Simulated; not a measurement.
**Si₂H₅I: single points with varied inputs**

Aim: run Si₂H₅I under a spread of inputs, and see what each costs and gives.

Method: the settings change from run to run; program: unnamed code, Gaussian basis.

1 further run of the same task is left out (for a known fault of the program).

## (1) The molecule

The structure was relaxed beforehand with PBE0-D4 in a triple-zeta def2 set. I takes a core potential in def2 sets; no spin-orbit term is included.

SMILES `[SiH3][SiH2]I`, 8 atoms, charge 0, spin multiplicity 1.

Atoms are counted from 1 here; the program's logs count them from 0.

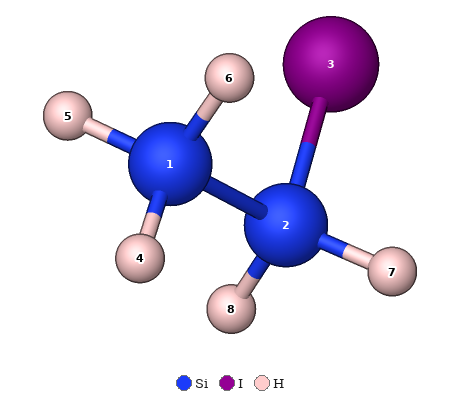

The structure; silicon blue, iodine purple, hydrogen pink; atoms are numbered from 1 in the order of the file.

## (2) wB97M-V/def2-TZVPP

Set apart from the defaults: unrestricted orbitals, atoms shaken by 0.08 Å, finite nuclei.

The input, in.yaml:

```yaml
crystal:
  periodic: [false, false, false]
  atoms:
    - {symbol: Si, position_ang: [-0.642299, 0.886832, -0.430075]}
    - {symbol: Si, position_ang: [0.455377, -1.081427, 0.202223]}
    - {symbol: I, position_ang: [2.638505, -0.422186, 1.256324]}
    - {symbol: H, position_ang: [-2.101848, 0.481449, -0.954466]}
    - {symbol: H, position_ang: [0.123051, 1.436624, -1.453511]}
    - {symbol: H, position_ang: [-0.871946, 1.766156, 0.817562]}
    - {symbol: H, position_ang: [-0.311000, -1.732215, 1.316120]}
    - {symbol: H, position_ang: [0.637784, -1.965545, -0.816625]}
basis:
  gaussian: {orbitals: def2-TZVPP, nuclear_model: gaussian}
magnetization: {spin_polarized: true, initial_magnetization: 0}
hamiltonian: {xc: {name: wB97M-V}}
output: {forces: true}
```

Run with:

```
> dft run in.yaml --threads 2 --pin off --events-out ev --progress --plain --max-ram 4352MiB
```

Standard output, cut to the lines that bear on the results:

```text
Functional definition: wB97M-V
  name "wB97M-V"
  cite "Mardirossian & Head-Gordon, J. Chem. Phys. 144, 214110 (2016) doi:10.1063/1.4952647"
  cite "Becke, J. Chem. Phys. 107, 8554 (1997) doi:10.1063/1.475007"
  cite "Vydrov & Van Voorhis, J. Chem. Phys. 133, 244103 (2010) doi:10.1063/1.3521275"
  # Of w^i u^j: cxij and so on, Table III.
[...]
  gx(w, u) = 1 - cx + cx01*u + cx10*w
  gss(w, u) = css00 + css04*u^4 + css10*w + css20*w^2 + css43*w^4*u^3
  gos(w, u) = cos00 + cos10*w + (cos20 + cos21*u)*w^2 + (cos60 + cos61*u)*w^6
[...]
      + integral(e_c_pw_mod_opposite_spin*gos(b97_w_opposite, b97_u_opposite)) + vv10(b, c)
1266 factors; their error is unknown
281 factors; integrals over basis functions are off by at most 4.8e-5 eV
[...]
mean field -23936.54805712 eV, -879.6519163241 hartree, gradient 3.2e-5 eV, S^2 0.000000; 0 other end points of the search recorded, 0 dependent functions left out
[...]
reference -23936.54811043 eV, -879.6519182833 hartree; 29, 29 occupied and 175, 175 virtual orbitals, 1266 factors
Total energy: -23936.54811043 eV, -879.6519182833 hartree
Atom 0 at    -0.642299     0.886832    -0.430075 Å, force    -2.626961    -1.074617     1.709396 eV/Å
Atom 1 at     0.455377    -1.081427     0.202223 Å, force    -0.435858     1.906915     2.861092 eV/Å
Atom 2 at     2.638505    -0.422186     1.256324 Å, force    -0.519201    -0.197481    -0.394657 eV/Å
Atom 3 at    -2.101848     0.481449    -0.954466 Å, force     1.589561     0.453264     0.448284 eV/Å
Atom 4 at     0.123051     1.436624    -1.453511 Å, force     0.877560     1.039669    -1.291688 eV/Å
Atom 5 at    -0.871946     1.766156     0.817562 Å, force     0.342853    -0.502883    -0.979126 eV/Å
Atom 6 at    -0.311000    -1.732215     1.316120 Å, force     0.239565     0.088663    -0.360563 eV/Å
Atom 7 at     0.637784    -1.965545    -0.816625 Å, force     0.532482    -1.713531    -1.992737 eV/Å
Dipole moment:    -0.239464    -0.001362    -0.206674 e Å
```

Run time: 27 s. Hardware: 2 threads of Arm Neoverse V1, shared host; peak memory 0.95 GiB.

Largest force 3.466 eV/Å, dipole 1.52 D, ⟨S²⟩ 0.000.

## (3) B97M-V/def2-TZVP

This run has charge +1, multiplicity 2, relativity set to scalar.

The input, in.yaml:

```yaml
crystal:
  periodic: [false, false, false]
  atoms:
    - {symbol: Si, position_ang: [-0.686772, 0.909235, -0.419269]}
    - {symbol: Si, position_ang: [0.458263, -0.992536, 0.306201]}
    - {symbol: I, position_ang: [2.642470, -0.271504, 1.151314]}
    - {symbol: H, position_ang: [-2.027951, 0.534381, -0.944478]}
    - {symbol: H, position_ang: [0.098095, 1.566871, -1.495234]}
    - {symbol: H, position_ang: [-0.848299, 1.843355, 0.724208]}
    - {symbol: H, position_ang: [-0.244295, -1.686607, 1.414984]}
    - {symbol: H, position_ang: [0.700689, -1.960396, -0.793424]}
basis:
  gaussian: {orbitals: def2-TZVP}
total_charge: 1
magnetization: {spin_polarized: true, initial_magnetization: 1}
hamiltonian: {xc: {name: B97M-V}, pseudopotentials: {relativity: scalar}}
```

Same command.

Standard output, cut to the lines that bear on the results:

```text
Functional definition: B97M-V
  name "B97M-V"
  cite "Mardirossian & Head-Gordon, J. Chem. Phys. 142, 074111 (2015) doi:10.1063/1.4907719"
  cite "Becke, J. Chem. Phys. 107, 8554 (1997) doi:10.1063/1.475007"
  cite "Vydrov & Van Voorhis, J. Chem. Phys. 133, 244103 (2010) doi:10.1063/1.3521275"
  # Of w^i u^j: cxij and so on, Table III.
[...]
  gx(w, u) = cx00 + cx01*u + cx02*u^2 + (cx10 + cx11*u)*w
  gss(w, u) = css00 + css02*u^2 + css10*w + (css32*w^3 + css42*w^4)*u^2
  gos(w, u) = cos00 + cos01*u + cos03*u^3 + cos10*w + cos32*w^3*u^2
[...]
      + integral(e_c_pw_mod_opposite_spin*gos(b97_w_opposite, b97_u_opposite)) + vv10(b, c)
1091 factors; their error is unknown
[...]
mean field -23954.85191484 eV, -880.3245706887 hartree, gradient 3.2e-6 eV, S^2 0.754491; 6 other end points of the search recorded, 0 dependent functions left out
reference -23954.85198336 eV, -880.3245732066 hartree; 29, 28 occupied and 125, 126 virtual orbitals, 1091 factors
Total energy: -23954.85198336 eV, -880.3245732066 hartree
Relativity: scalar
```

Run time: 38 s. Hardware: 2 threads of Arm Neoverse V1, shared host; peak memory 0.54 GiB.

⟨S²⟩ 0.754.

## (4) SVWN5/def2-TZVPD

Set apart from the defaults: high accuracy.

in.yaml: that of step 3 with these lines changed.

```diff
@@ -12,5 +12,5 @@
 basis:
-  gaussian: {orbitals: def2-TZVP}
-total_charge: 1
-magnetization: {spin_polarized: true, initial_magnetization: 1}
-hamiltonian: {xc: {name: B97M-V}, pseudopotentials: {relativity: scalar}}
+  gaussian: {orbitals: def2-TZVPD}
+hamiltonian: {xc: {name: SVWN5}}
+accuracy: high
+output: {forces: true}
```

Same command.

Standard output, cut to the lines that bear on the results:

```text
Functional definition: SVWN5
  name "SVWN5"
  cite "Dirac, Proc. Camb. Phil. Soc. 26, 376 (1930) doi:10.1017/S0305004100016108"
  cite "Slater, Phys. Rev. 81, 385 (1951) doi:10.1103/PhysRev.81.385"
  cite "Vosko, Wilk & Nusair, Can. J. Phys. 58, 1200 (1980) doi:10.1139/p80-159"
[...]
3313 factors; integrals over basis functions are off by at most 3.7e-9 eV
[...]
mean field -23863.79685670 eV, -876.9783590213 hartree, gradient 5.8e-8 eV, S^2 0.000000; 0 other end points of the search recorded, 0 dependent functions left out
[...]
reference -23863.79686244 eV, -876.9783592322 hartree; 29, 29 occupied and 161, 161 virtual orbitals, 3313 factors
Total energy: -23863.79686244 eV, -876.9783592322 hartree
Atom 0 at    -0.686772     0.909235    -0.419269 Å, force     0.172607    -0.284854     0.109213 eV/Å
Atom 1 at     0.458263    -0.992536     0.306201 Å, force     0.065329     0.392774    -0.020663 eV/Å
Atom 2 at     2.642470    -0.271504     1.151314 Å, force    -0.134910    -0.034337    -0.053478 eV/Å
Atom 3 at    -2.027951     0.534381    -0.944478 Å, force    -0.142081    -0.042690    -0.055355 eV/Å
Atom 4 at     0.098095     1.566871    -1.495234 Å, force     0.091677     0.065754    -0.112709 eV/Å
Atom 5 at    -0.848299     1.843355     0.724208 Å, force    -0.010781     0.095625     0.127095 eV/Å
Atom 6 at    -0.244295    -1.686607     1.414984 Å, force    -0.077694    -0.079638     0.135977 eV/Å
Atom 7 at     0.700689    -1.960396    -0.793424 Å, force     0.035853    -0.112634    -0.130081 eV/Å
Dipole moment:    -0.239396    -0.025292    -0.099295 e Å
```

Run time: 15 s. Hardware: 2 threads of Arm Neoverse V1, shared host; peak memory 0.86 GiB.

Largest force 0.399 eV/Å, dipole 1.25 D.

## (5) RPA/x2c-TZVPPall

This run has unrestricted orbitals, atoms shaken by 0.08 Å, relativity set to none, the search for lower states set to light.

The input, in.yaml:

```yaml
crystal:
  periodic: [false, false, false]
  atoms:
    - {symbol: Si, position_ang: [-0.658493, 0.863246, -0.430705]}
    - {symbol: Si, position_ang: [0.432748, -0.932864, 0.472645]}
    - {symbol: I, position_ang: [2.558477, -0.379335, 1.054299]}
    - {symbol: H, position_ang: [-2.109284, 0.360678, -1.030952]}
    - {symbol: H, position_ang: [0.029801, 1.502693, -1.453198]}
    - {symbol: H, position_ang: [-0.833210, 1.702612, 0.680730]}
    - {symbol: H, position_ang: [-0.312821, -1.632003, 1.472430]}
    - {symbol: H, position_ang: [0.711830, -1.954064, -0.960893]}
basis:
  gaussian: {orbitals: x2c-TZVPPall}
magnetization: {spin_polarized: true, initial_magnetization: 0}
hamiltonian: {xc: {name: r2SCAN}, pseudopotentials: {relativity: none}}
correlation: {method: rpa}
scf: {lower_state_search: light}
```

Same command.

Standard output, cut to the lines that bear on the results:

```text
Functional definition: r2SCAN
  name "r2SCAN"
  cite "Furness, Kaplan, Ning, Perdew & Sun, J. Phys. Chem. Lett. 11, 8208 (2020) doi:10.1021/acs.jpclett.0c02405"
  cite "Furness, Kaplan, Ning, Perdew & Sun, J. Phys. Chem. Lett. 11, 9248 (2020) doi:10.1021/acs.jpclett.0c03077"
  parent r2scan
[...]
1457 factors; integrals over basis functions are off by at most 7.3e-4 eV
[...]
mean field -199979.49314187 eV, -7349.1108219948 hartree, gradient 1.7e-6 eV, S^2 0.000000; 0 other end points of the search recorded, 0 dependent functions left out
28 core orbitals not correlated: weight in the atoms' cores, before any rotation towards them, 1.000 or more for the frozen orbitals, at most 0.000 for the correlated occupied ones
reference -199854.71722451 eV, -7344.5253916081 hartree; 15, 15 occupied and 171, 171 virtual orbitals, 1457 factors
WARN: the results are in doubt because the basis set is contracted for relativity, which is off
Total energy: -199884.51132380 eV, -7345.6203045616 hartree
In doubt: the basis set is contracted for relativity, which is off
```

Wall time 22 s (2 threads of Arm Neoverse V1, shared host); peak memory 0.64 GiB.

⟨S²⟩ 0.000. The log holds a warning on this run.

## (6) rPW86-PBE/def2-SVPD

Set apart from the defaults: multiplicity 3, D4 dispersion.

The input, in.yaml:

```yaml
crystal:
  periodic: [false, false, false]
  atoms:
    - {symbol: Si, position_ang: [-0.686772, 0.909235, -0.419269]}
    - {symbol: Si, position_ang: [0.458263, -0.992536, 0.306201]}
    - {symbol: I, position_ang: [2.642470, -0.271504, 1.151314]}
    - {symbol: H, position_ang: [-2.027951, 0.534381, -0.944478]}
    - {symbol: H, position_ang: [0.098095, 1.566871, -1.495234]}
    - {symbol: H, position_ang: [-0.848299, 1.843355, 0.724208]}
    - {symbol: H, position_ang: [-0.244295, -1.686607, 1.414984]}
    - {symbol: H, position_ang: [0.700689, -1.960396, -0.793424]}
basis:
  gaussian: {orbitals: def2-SVPD}
magnetization: {spin_polarized: true, initial_magnetization: 2}
hamiltonian: {xc: {name: rPW86-PBE}, dispersion: d4}
```

The command is unchanged.

Standard output:

```text
Functional definition: rPW86-PBE
  name "rPW86-PBE"
  cite "Murray, Lee & Langreth, J. Chem. Theory Comput. 5, 2754 (2009) doi:10.1021/ct900365q"
  cite "Perdew, Burke & Ernzerhof, Phys. Rev. Lett. 77, 3865 (1996) doi:10.1103/PhysRevLett.77.3865"
  parent pbe
  exchange = rpw86_x
  correlation = pbe_c
1157 factors; their error is unknown
mean field evaluation 1: about -23949.3824 eV, gradient 1.6e1 eV
mean field evaluation 2: about -23940.5302 eV, gradient 3.3e1 eV
mean field evaluation 4: about -23952.2023 eV, gradient 2.1e0 eV
mean field evaluation 8: about -23952.2372 eV, gradient 7.9e-2 eV
mean field evaluation 16: about -23952.2191 eV, gradient 8.9e-5 eV
mean field evaluation 32: about -23950.2544 eV, gradient 4.8e0 eV
mean field evaluation 64: about -23951.6817 eV, gradient 1.9e0 eV
mean field -23952.21911122 eV, -880.2278169402 hartree, gradient 7.5e-6 eV, S^2 2.002236; 6 other end points of the search recorded, 0 dependent functions left out
reference -23952.21926615 eV, -880.2278226336 hartree; 30, 28 occupied and 93, 95 virtual orbitals, 1157 factors
Total energy: -23952.44961906 eV, -880.2362879471 hartree
```

Wall time 22 s (2 threads of Arm Neoverse V1, shared host); peak memory 0.44 GiB.

⟨S²⟩ 2.002.

## (7) B2GP-PLYP/def2-TZVPP

Set apart from the defaults: charge -1, multiplicity 2.

in.yaml: that of step 6 with these lines changed.

```diff
@@ -12,4 +12,5 @@
 basis:
-  gaussian: {orbitals: def2-SVPD}
-magnetization: {spin_polarized: true, initial_magnetization: 2}
-hamiltonian: {xc: {name: rPW86-PBE}, dispersion: d4}
+  gaussian: {orbitals: def2-TZVPP}
+total_charge: -1
+magnetization: {spin_polarized: true, initial_magnetization: 1}
+hamiltonian: {xc: {name: B2GP-PLYP}}
```

Same command.

Standard output, cut to the lines that bear on the results:

```text
Functional definition: B2GP-PLYP
  name "B2GP-PLYP"
  cite "Karton, Tarnopolsky, Lamère, Schatz & Martin, J. Phys. Chem. A 112, 12868 (2008) doi:10.1021/jp801805p"
  cite "Becke, Phys. Rev. A 38, 3098 (1988) doi:10.1103/PhysRevA.38.3098"
  cite "Lee, Yang & Parr, Phys. Rev. B 37, 785 (1988) doi:10.1103/PhysRevB.37.785"
[...]
1338 factors; integrals over basis functions are off by at most 7.6e-4 eV
[...]
mean field -23915.01233273 eV, -878.8604930502 hartree, gradient 9.4e-6 eV, S^2 0.757405; 4 other end points of the search recorded, 0 dependent functions left out
14 core orbitals not correlated: weight in the atoms' cores, before any rotation towards them, 1.000 or more for the frozen orbitals, at most 0.000 for the correlated occupied ones
reference -23915.01246427 eV, -878.8604978842 hartree; 16, 15 occupied and 174, 175 virtual orbitals, 1338 factors
second order -24.00073181 eV of doubles, -0.00000000 eV of singles
Total energy: -23923.65272772 eV, -879.1780217094 hartree
```

Wall time 20 s (2 threads of Arm Neoverse V1, shared host); peak memory 0.66 GiB.

⟨S²⟩ 0.757.

## (8) SPW92/def2-TZVPD

Options: coordinates scaled by 1.25, a point charge of -1.00 e beside it, relativity set to none.

The input, in.yaml:

```yaml
crystal:
  periodic: [false, false, false]
  atoms:
    - {symbol: Si, position_ang: [-0.858465, 1.136543, -0.524086]}
    - {symbol: Si, position_ang: [0.572829, -1.240670, 0.382751]}
    - {symbol: I, position_ang: [3.303087, -0.339380, 1.439142]}
    - {symbol: H, position_ang: [-2.534938, 0.667976, -1.180598]}
    - {symbol: H, position_ang: [0.122619, 1.958588, -1.869042]}
    - {symbol: H, position_ang: [-1.060374, 2.304194, 0.905259]}
    - {symbol: H, position_ang: [-0.305369, -2.108259, 1.768730]}
    - {symbol: H, position_ang: [0.875861, -2.450495, -0.991780]}
basis:
  gaussian: {orbitals: def2-TZVPD, point_charges: [{charge: -1.00, position_ang: [5.948, 0.279, 0.635]}]}
hamiltonian: {xc: {name: SPW92}, pseudopotentials: {relativity: none}}
output: {forces: true}
```

Launched as before.

Standard output, cut to the lines that bear on the results:

```text
Functional definition: SPW92
  name "SPW92"
  cite "Dirac, Proc. Camb. Phil. Soc. 26, 376 (1930) doi:10.1017/S0305004100016108"
  cite "Slater, Phys. Rev. 81, 385 (1951) doi:10.1103/PhysRev.81.385"
  cite "Perdew & Wang, Phys. Rev. B 45, 13244 (1992) doi:10.1103/PhysRevB.45.13244"
[...]
1219 factors; their error is unknown
[...]
mean field -23858.48104780 eV, -876.7830066474 hartree, gradient 2.2e-5 eV, S^2 0.000000; 2 other end points of the search recorded, 0 dependent functions left out
[...]
reference -23858.48112002 eV, -876.7830093013 hartree; 29, 29 occupied and 161, 161 virtual orbitals, 1219 factors
Total energy: -23858.48112002 eV, -876.7830093013 hartree
Atom 0 at    -0.858465     1.136543    -0.524086 Å, force    -0.157421     0.385307    -0.152862 eV/Å
Atom 1 at     0.572829    -1.240670     0.382751 Å, force     0.614751    -0.506650     0.546326 eV/Å
Atom 2 at     3.303087    -0.339380     1.439142 Å, force    -1.226670    -0.506687    -1.532448 eV/Å
Atom 3 at    -2.534938     0.667976    -1.180598 Å, force     2.415496     0.782395     0.938400 eV/Å
Atom 4 at     0.122619     1.958588    -1.869042 Å, force    -1.543553    -1.200644     2.034934 eV/Å
Atom 5 at    -1.060374     2.304194     0.905259 Å, force     0.263590    -1.725810    -2.194682 eV/Å
Atom 6 at    -0.305369    -2.108259     1.768730 Å, force     1.110010     1.210720    -2.085304 eV/Å
Atom 7 at     0.875861    -2.450495    -0.991780 Å, force    -0.523629     1.768995     1.983714 eV/Å
Dipole moment:     0.818591     0.074788    -0.059817 e Å
```

Wall time 3.1 s (2 threads of Arm Neoverse V1, shared host).

Largest force 2.822 eV/Å, dipole 3.96 D.

## (9) The runs in one table

| level | charge | multiplicity | geometry | functions | energy (eV) | time |
| --- | --- | --- | --- | --- | --- | --- |
| wB97M-V/def2-TZVPP | 0 | 1 | shaken | 204 | -23936.548 | 27 s |
| B97M-V/def2-TZVP | 1 | 2 | relaxed | 154 | -23954.852 | 38 s |
| SVWN5/def2-TZVPD | 0 | 1 | relaxed | 190 | -23863.797 | 15 s |
| RPA/x2c-TZVPPall | 0 | 1 | shaken | 214 | -199884.511 | 22 s |
| rPW86-PBE/def2-SVPD | 0 | 3 | relaxed | 123 | -23952.450 | 22 s |
| B2GP-PLYP/def2-TZVPP | -1 | 2 | relaxed | 204 | -23923.653 | 20 s |
| SPW92/def2-TZVPD | 0 | 1 | scaled, point charge | 190 | -23858.481 | 3.1 s |

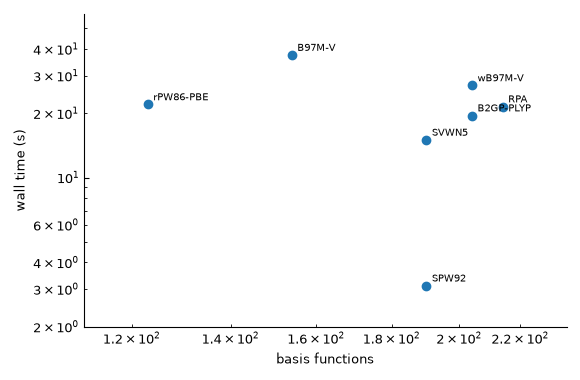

Wall time against the number of basis functions (shared host).

## (10) Summary of results

| quantity | value |
| --- | --- |
| runs | 7 |
| quickest | SPW92/def2-TZVPD, 3.1 s |
| slowest | B97M-V/def2-TZVP, 38 s |

In words: The runs differ in state or geometry as well as level, so their energies can't be set against each other. Run time spans a factor of 12, from SPW92/def2-TZVPD to B97M-V/def2-TZVP. The jobs differ in tasks and options as well as level. At the PBE0-D4/def2-TZVP geometry and in the same state, runs without warnings or point charges leave forces up to 0.40 eV/Å (SVWN5/def2-TZVPD), against 3.5 eV/Å where the atoms were moved.
